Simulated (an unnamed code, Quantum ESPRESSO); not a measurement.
## K2Se (Fm-3m): a worked LO-TO splitting

How high does the longitudinal optical mode of K2Se (Fm-3m) lie, given the transverse one, the Born charge and ε∞?

Method: DFT LDA, scalar-relativistic, plane waves, PseudoDojo norm-conserving pseudopotentials, in Quantum ESPRESSO 8.0 development, patched.

## Step 1: The relaxed structure

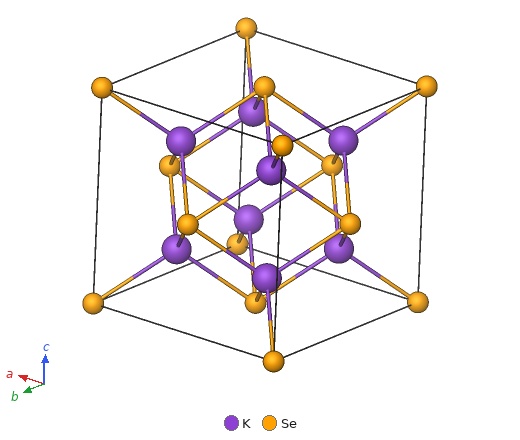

The cell as given, from a free direction (potassium purple, selenium orange). This picture shows the conventional cell, with its axes. Some periodic images of atoms are drawn too.

This is the cell after its relaxation at this level of theory, not the database cell from which that began.

## Step 2: What the response run gave

A linear-response run on the relaxed cell, with the response to an electric field; only its zone-centre results are used. Cutoff 78 Ry, k mesh 6×6×6.

The program printed:

```text
[banners, grids, parts of the stress and lines that vanish by symmetry left out]
Program PHONON v.8.0dev
     Dynamical matrices for q-points given in input
     (   1q-points):
[...]
Exchange-correlation= PW
                           (   1   4   0   0   0   0   0)
[...]
kinetic-energy cut-off    =      78.0000  Ry
     charge density cut-off    =     312.0000  Ry
     convergence threshold     =      1.0E-18
[...]
Exchange-correlation= PW
                           (   1   4   0   0   0   0   0)
[...]
q = (   0.0000000   0.0000000   0.0000000 )
     49 Sym.Ops. (with q -> -q+G )
     G cutoff =  783.4345  (  64767 G-vectors)     FFT grid: ( 60, 60, 60)
     number of k points=    16
[...]
Mode symmetry, O_h (m-3m)  point group:
[...]
Dielectric constant
[...]
End of electric fields calculation
          Dielectric constant in cartesian axis
          (       3.431127948       0.000000000      -0.000000000 )
          (       0.000000000       3.431127948      -0.000000000 )
          (      -0.000000000      -0.000000000       3.431127948 )
          Effective charges (d Force / dE) in cartesian axis without acoustic sum rule applied (asr)
           atom    1  K     Mean Z*:        0.93073
      Ex  (        0.93073        0.00000        0.00000 )
      Ey  (       -0.00000        0.93073        0.00000 )
      Ez  (        0.00000        0.00000        0.93073 )
           atom    2  K     Mean Z*:        0.93073
      Ex  (        0.93073        0.00000       -0.00000 )
      Ey  (        0.00000        0.93073       -0.00000 )
      Ez  (       -0.00000       -0.00000        0.93073 )
           atom    3  Se    Mean Z*:       -1.86102
      Ex  (       -1.86102       -0.00000       -0.00000 )
      Ey  (       -0.00000       -1.86102        0.00000 )
      Ez  (       -0.00000        0.00000       -1.86102 )
          Effective charges Sum: Mean:        0.00044
[...]
Effective charges (d Force / dE) in cartesian axis with asr applied:
           atom    1  K     Mean Z*:        0.93058
[...]
atom    2  K     Mean Z*:        0.93058
[...]
atom    3  Se    Mean Z*:       -1.86116
[...]
Dielectric constant from finite-differences
          (       3.431028454      -0.000000000      -0.000000000 )
          (      -0.000000000       3.431028454       0.000000000 )
          (      -0.000000000       0.000000000       3.431028454 )
[...]
(       0.000000000      -0.000000000       0.000000000 )
          (      -0.000000000      -0.000000000       0.000000000 )
[...]
(       0.000000000       0.000000000      -0.000000000 )
          (      -0.000000000      -0.000000000      -0.000000000 )
          (      -0.000000000      -0.000000000      -0.000000000 )
          (      -0.000000000      -0.000000000      -0.000000000 )
          (       0.000000000      -0.000000000       0.000000000 )
[...]
Representation #   1 modes #   1   2   3
[...]
End of self-consistent calculation
     Convergence has been achieved
     Representation #   2 modes #   4   5   6
[...]
End of self-consistent calculation
     Convergence has been achieved
     Representation #   3 modes #   7   8   9
[...]
End of self-consistent calculation
     Convergence has been achieved
[...]
Dielectric constant in cartesian axis
          (       3.431127948       0.000000000      -0.000000000 )
          (       0.000000000       3.431127948      -0.000000000 )
          (      -0.000000000      -0.000000000       3.431127948 )
          Effective charges (d Force / dE) in cartesian axis without acoustic sum rule applied (asr)
           atom    1  K     Mean Z*:        0.93073
      Ex  (        0.93073        0.00000        0.00000 )
      Ey  (       -0.00000        0.93073        0.00000 )
      Ez  (        0.00000        0.00000        0.93073 )
           atom    2  K     Mean Z*:        0.93073
      Ex  (        0.93073        0.00000       -0.00000 )
      Ey  (        0.00000        0.93073       -0.00000 )
      Ez  (       -0.00000       -0.00000        0.93073 )
           atom    3  Se    Mean Z*:       -1.86102
      Ex  (       -1.86102       -0.00000       -0.00000 )
      Ey  (       -0.00000       -1.86102        0.00000 )
      Ez  (       -0.00000        0.00000       -1.86102 )
          Effective charges Sum: Mean:        0.00044
[...]
Effective charges (d Force / dE) in cartesian axis with asr applied:
           atom    1  K     Mean Z*:        0.93058
[...]
atom    2  K     Mean Z*:        0.93058
[...]
atom    3  Se    Mean Z*:       -1.86116
[...]
q = (    0.000000000   0.000000000   0.000000000 )
[...]
freq (    1) =       0.028149 [THz] =       0.938966 [cm-1]
     freq (    2) =       0.028149 [THz] =       0.938966 [cm-1]
     freq (    3) =       0.028149 [THz] =       0.938966 [cm-1]
     freq (    4) =       3.818826 [THz] =     127.382331 [cm-1]
     freq (    5) =       3.818826 [THz] =     127.382331 [cm-1]
     freq (    6) =       3.818826 [THz] =     127.382331 [cm-1]
     freq (    7) =       4.001779 [THz] =     133.484985 [cm-1]
     freq (    8) =       4.001779 [THz] =     133.484985 [cm-1]
     freq (    9) =       4.001779 [THz] =     133.484985 [cm-1]
[...]
Mode symmetry, O_h (m-3m)  point group:
     freq (   1-   3) =          0.9  [cm-1]   --> T_1u G_15  G_4- I
     freq (   4-   6) =        127.4  [cm-1]   --> T_2g G_25' G_5+ R
     freq (   7-   9) =        133.5  [cm-1]   --> T_1u G_15  G_4- I

   JOB DONE.
```

| quantity | value |
| --- | --- |
| cell volume Ω (Å³) | 103.419 |
| mass of K (u) | 39.098 |
| mass of Se (u) | 78.971 |
| Born charge of K, raw (e) | 0.931 |
| Born charge of Se, raw (e) | -1.861 |
| ε∞ | 3.431 |
| ω(TO) after the sum rule (cm⁻¹) | 133.5 |

## Step 3: The calculation

The charges must sum to zero over the cell; taking off their mean, 0.000 e, leaves Z* = -1.861 e on Se. In the polar mode Se moves against the two K, so the reduced mass is μ = 78.97 × 78.20 / 157.17 = 39.291 u.

A longitudinal wave builds up a field that adds to the restoring force: ω(LO)² = ω(TO)² + 4π Z*² / (μ Ω ε∞), in Hartree atomic units. With μ = 71623 electron masses and Ω = 697.91 bohr³ the second term is 2.5379e-07 Ha², or 12225 cm⁻² (1 Ha = 219474.6 cm⁻¹).

So ω(LO) = √(17817 + 12225) = 173.3 cm⁻¹, and by the Lyddane-Sachs-Teller relation ε₀ = ε∞ (ω(LO)/ω(TO))² = 5.79.

## Step 4: Check against the program

The analysis program adds the same non-analytic term to the full matrix, here for q along (1 0 0).

The program printed:

```text
[banners, grids, parts of the stress and lines that vanish by symmetry left out]
[banner, memory and clock lines left out]
Program DYNMAT v.8.0dev

     Reading Dynamical Matrix from file g.dyn
     ...Force constants read
     ...epsilon and Z* read
     ...Raman cross sections read

     Polarizability (A^3 units)
     multiply by 0.552371 for Clausius-Mossotti correction (not under assume_isolated = 'mt')
        20.007743    0.000000   -0.000000
         0.000000   20.007743   -0.000000
        -0.000000   -0.000000   20.007743

     IR activities are in (D/A)^2/amu units
     Raman activities are in A^4/amu units
     multiply Raman by 0.093095 for Clausius-Mossotti correction (not under assume_isolated = 'mt')

# mode   [cm-1]    [THz]      IR          Raman   depol.fact
    1     -0.00   -0.0000    0.0000         0.0000    0.4870
    2     -0.00   -0.0000    0.0000         0.0000    0.7204
[...]
8    133.48    4.0017    2.0340         0.0000    0.7411
    9    173.33    5.1963    2.0340         0.0000    0.6473

[end of the log left out, with the tail of the file of modes that dynmat.x writes under the same name]
```

ε₀ comes from the program's run without a direction of q.

| quantity | by hand | program |
| --- | --- | --- |
| ω(LO) (cm⁻¹) | 173.3 | 173.3 |
| ε₀ | 5.79 | 5.79 |

## Step 5: Summary of results

```json
{"TO mode": "133.5 cm⁻¹", "LO mode": "173.3 cm⁻¹", "static dielectric constant": "5.785"}
```

What this shows: The LO mode of K2Se (Fm-3m) lies at 173 cm⁻¹, 40 cm⁻¹ above the TO mode; the formula meets the program within 0.1 cm⁻¹, as it must for a cubic crystal with one polar mode. ω(LO)² − ω(TO)² goes with Z*²/ε∞: an error of 5 % in ε∞ would move the LO mode by 1.7 cm⁻¹, and semilocal functionals tend to overestimate ε∞. These are harmonic values at zero temperature, at the volume of this functional, for the structure held cubic; stability elsewhere in the zone is no part of this calculation.

Measured cost of this study's runs, whether or not they are used above (LDA, K2Se, 3 atoms, k-mesh 6×6×6, cutoff 78 Ry), on shared hosts:

| program | run | hardware | runs | wall time |
| --- | --- | --- | --- | --- |
| Quantum ESPRESSO's pw.x | SCF | 8 MPI ranks of Arm Neoverse V1 | 1 | 11 s |
| Quantum ESPRESSO's ph.x | phonons by linear response | 8 MPI ranks of Arm Neoverse V1 | 1 | 14 min |
| Quantum ESPRESSO's dynmat.x | zone-centre modes, IR and Raman | 1 thread of Arm Neoverse V1 | 2 | 0.45 to 0.46 s each |

Each time is that of one step. Some steps read the files of earlier runs, which need not all be listed here.

[Host names and launcher messages were left out of these logs when they were recorded.]

[Logs are printed without paths, hosts, clocks, repeated set-up lines and the standing remarks that a program may print on its own settings, such as how far it seeks lower states.]

[Hosts, paths, dates, database ids (printed as entryN), source tags and the programs' standing remarks are cut or masked in the printed files.]
